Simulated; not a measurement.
# Monolayer P: surface electronic structure, part 3 of 3

How far below the vacuum do the levels of monolayer P lie, and where along the normal do they sit?

DFT, PBE, plane-wave PAW, default files, scalar-relativistic.

So far. Step 2 (The crystal that the slab is cut from): The DOS rests on a finite mesh, so a small value at the Fermi level is uncertain. At the Fermi level the DOS is 0.02 states/eV a cell, a small value.

**4. Layer-resolved bands, DOS and potential (continued)**

Regions along c: top from 10.1 to 13.6 Å, middle from 7.2 to 9.9 Å.

States with weight above 0.08 nearest the zero at X of the zone, within the window kept, -7.4 to 3.7 eV (levels that the program groups as degenerate share a row):

```
E (eV)  weight, total  weight, top  weight, middle
 -3.11           2.00         0.48            0.78
 -2.63           2.00         0.13            1.49
 -1.04           2.00         0.19            1.45
  2.04           2.00         0.29            1.15
  3.40           2.00         0.17            1.38
  3.60           2.00         0.51            0.86
```

States with weight above 0.08 nearest the zero at Γ of the zone, within the window kept, -7.4 to 3.7 eV (levels that the program groups as degenerate share a row):

```
E (eV)  weight, total  weight, top  weight, middle
 -4.71           1.00         0.10            0.70
 -4.51           1.00         0.17            0.48
 -3.54           1.00         0.05            0.78
 -1.87           1.00         0.17            0.51
 -1.82           1.00         0.09            0.67
  0.00           1.00         0.23            0.40
  0.74           1.00         0.26            0.42
  1.49           1.00         0.10            0.67
  2.65           1.00         0.10            0.65
  3.41           1.00         0.04            0.81
```

States with weight above 0.08 nearest the zero at Y of the zone, within the window kept, -7.4 to 3.7 eV (levels that the program groups as degenerate share a row):

```
E (eV)  weight, total  weight, top  weight, middle
 -4.82           2.00         0.15            1.50
 -2.74           2.00         0.22            1.31
 -2.04           2.00         0.44            0.88
  1.30           2.00         0.24            1.24
  1.93           2.00         0.24            1.24
  3.53           2.00         0.49            0.89
```

States with weight above 0.08 nearest the zero at S of the zone, within the window kept, -7.4 to 3.7 eV (levels that the program groups as degenerate share a row):

```
E (eV)  weight, total  weight, top  weight, middle
 -5.03           2.00         0.22            1.29
 -4.89           2.00         0.24            1.26
 -1.32           2.00         0.49            0.74
  2.40           2.00         0.46            0.91
```

The largest force component on a free atom is 0.096 eV/Å. The relaxation held a dispersion term that this run leaves out, so the two needn't agree; the term doesn't enter the levels.

**5. Maps in the surface zone**

Analysers record intensity over the zone at fixed energy, so the same weights are taken on a square grid of wave vectors.

Input file input.yaml:

```yaml
crystal:
  lattice:
    - [4.4211036847, 0.0, 0.0]
    - [0.0, 3.3059928905, 0.0]
    - [0.0, 0.0, 17.13076816]
  atoms:
    - { symbol: P, position: [0.4179076794, 0.0, 0.5618927017] }
    - { symbol: P, position: [0.0820923206, 0.5, 0.5618927017] }
    - { symbol: P, position: [0.9179076794, 0.5, 0.4381072983] }
    - { symbol: P, position: [0.5820923206, 0.0, 0.4381072983] }
kpoints:
  mp_grid: { grid: [6, 8, 1] }
scf:
  occupations: { method: fermi_dirac, width: 0.02 }
  n_extra_bands: 8
hamiltonian:
  xc: pbe
  pseudopotentials: { kind: paw }
output:
  forces: true
  write_potential: true
  volumetric_format: []
  eigenstates:
    kpoints:
      - [0.1732224, 0.381756, 0.0]
      - [0.2765696, 0.381756, 0.0]
      - [0.3799168, 0.381756, 0.0]
      - [0.483264, 0.381756, 0.0]
      - [-0.4133888, 0.381756, 0.0]
      - [-0.3100416, 0.381756, 0.0]
      # [... 73 more points ...]
      - [-0.1033472, 0.0, 0.0]
      - [0.0, 0.0, 0.0]
    e_range: [-3.0, 1.5]
    unfold:
      supercell_matrix: [[1, 0, 0], [0, 1, 0], [0, 0, 1]]
      layers:
        axis: 3
        edges: [0.204311, 0.408621, 0.423215, 0.576785, 0.591379, 0.795689]
```

On the command line:

```bash
> dft run input.yaml --threads 2 --pin off --max-ram 4096MiB --backend cpu --events-out ev --progress --plain --runs-dir out
```

Numbers of over 12 decimals in the logs are rounded to 6 here.

The program printed:

```text
[...]
Crystal: 4 atoms, lattice volume = 250.386 Å³
Basis set: ecut = 420 eV, 4949 PW (Γ), exchange–correlation on 60×48×240 points (8 copies of the dense FFT grid, shifted against one another)
Bands: 18, of which v1, the nominal top of the filled ones, is band 10 counted from 1 (9 counted from 0)
Symmetry: 8 space group operations
[...]
k-points: 20 of 48
[...]
SCF iter   1: F=—  HF=-3022.628136 eV  |F-HF|=—  |Δ(HF+E_count)|=         —  Δρ=1.56e-3  dr2=8.01e-3  ethr=1.77e-3  ⟨swp⟩=10.7  Hψ=3128  notcnv=0
[...]
SCF iter   6: F=-3022.627759 eV  HF=-3022.627759 eV  |F-HF|=1.44e-9  |Δ(HF+E_count)|=   3.82e-7  Δρ=9.59e-7  dr2=5.34e-9  ethr=5.00e-10  ⟨swp⟩=18.2  Hψ=3349  notcnv=0
SCF 1 converged in 6 iterations: F = -3022.627759 eV  dr2 = 5.34e-9
[...]
SCF converged after 6 iterations
Free energy (F): -3022.627759 eV
[...]
Internal energy: -3022.627759 eV  (E = F + TS)
E sigma→0 (E₀):  -3022.627759 eV
Fermi energy:    -0.874644 eV
[...]
--- Forces (eV/Å), atoms counted from 1 ---
  atom   1  P     -0.00206598    -0.00000000     0.09612237
  atom   2  P      0.00206598    -0.00000000     0.09612237
  atom   3  P     -0.00206598    -0.00000000    -0.09612237
  atom   4  P      0.00206598    -0.00000000    -0.09612237
  max |Σ_I F_I| component: 8.33e-17 eV/Å
--- Band table (eV; the first three rows and the last of 20) ---
  k-point 0: bands = [... 6 lower, -4.7894, -3.1188, -3.0700, -1.2462, -0.5049, 0.2440, 1.3993, 2.1669, ... 4 higher]
  k-point 1: bands = [... 6 lower, -5.6284, -3.8556, -3.0317, -1.3075, -0.3263, 1.2488, 1.6354, 2.6002, ... 4 higher]
  k-point 2: bands = [... 6 lower, -5.3137, -4.1935, -2.9423, -1.7335, -0.0072, 0.1958, 1.9766, 2.3686, ... 4 higher]
  k-point 19: bands = [... 6 lower, -6.1408, -6.1408, -2.5693, -2.5693, 1.1555, 1.1555, 3.0392, 3.0392, ... 4 higher]
```

The job ended after 11 s (2 threads of Arm Neoverse V2, shared host; peak memory 0.49 GiB).

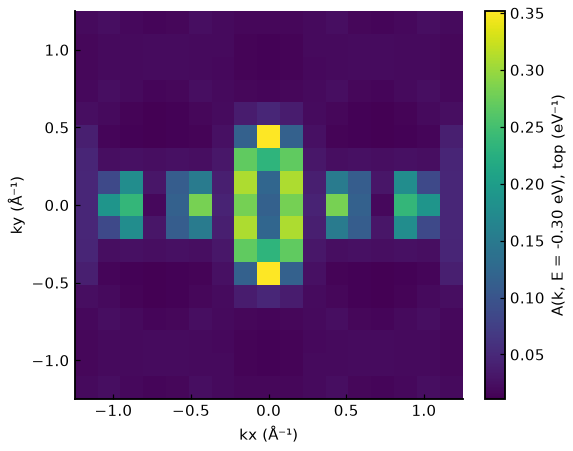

A(k, E = -0.30 eV), top over kx and ky. Zero: valence-band maximum; centre [0, 0, 0]; axes [1, 0, 0], [0, 1, 0].

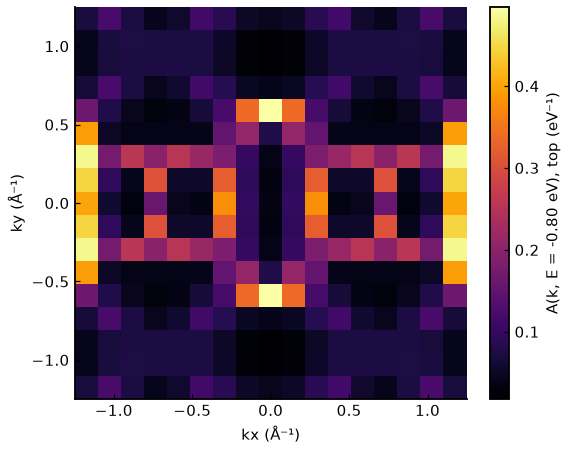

A(k, E = -0.80 eV), top over kx and ky. Zero: valence-band maximum; centre [0, 0, 0]; axes [1, 0, 0], [0, 1, 0].

Levels are drawn here with a half width of 0.15 eV, so heights of A(k,E) don't compare between steps with other widths.

In the map at -0.30 eV the intensity peaks 0.44 Å⁻¹ from the map's centre (the map runs past the first zone), and 11 % of the points pass 30 % of that peak; the grid step of 0.15 Å⁻¹ is coarse against sharp contours.

**6. What came out**

| Item | Value |
| --- | --- |
| ionisation potential | 4.91 eV |
| electron affinity (Kohn–Sham) | 4.16 eV |

The valence top of monolayer P lies 4.91 eV below the vacuum and the lowest empty level 4.16 eV. The gap on the path is nearly direct (the least direct gap, at Γ, is within 0.03 eV). At 21.2 eV the valence spectrum has its highest listed peaks within 10.8 eV at 1.5 eV (P 3p), 3.3 eV (P 3p), 5.0 eV (P 3p) and 9.3 eV (P 3p). At 1486.7 eV the valence spectrum has its highest listed peaks within 16.6 eV at 1.5 eV (P 3p), 3.3 eV (P 3p), 4.5 eV (P 3s), 9.3 eV (P 3s) and 12.4 eV (P 3s). The shell named is the one with most of the intensity, cross sections included, not always the one with most states there. In the main run, from 1486.7 eV towards hard X-rays the P 3s share grows by 19 points, as its cross section falls more slowly with photon energy than those of the shells it gains on. The affinity uses the Kohn–Sham gap, which is too small, so the true affinity is lower and the true ionisation potential usually higher.

[Logs are printed without paths, hosts, clocks, repeated set-up lines and the standing remarks that a program may print on its own settings, such as how far it seeks lower states.]

[Hosts, paths, dates, database ids (printed as entryN), source tags and the programs' standing remarks are cut or masked in the printed files.]

[Maps of the electrostatic potential energy from the program leave out the sawtooth potential of an applied field or a dipole correction, so their vacuum need not be flat; work functions include it.]
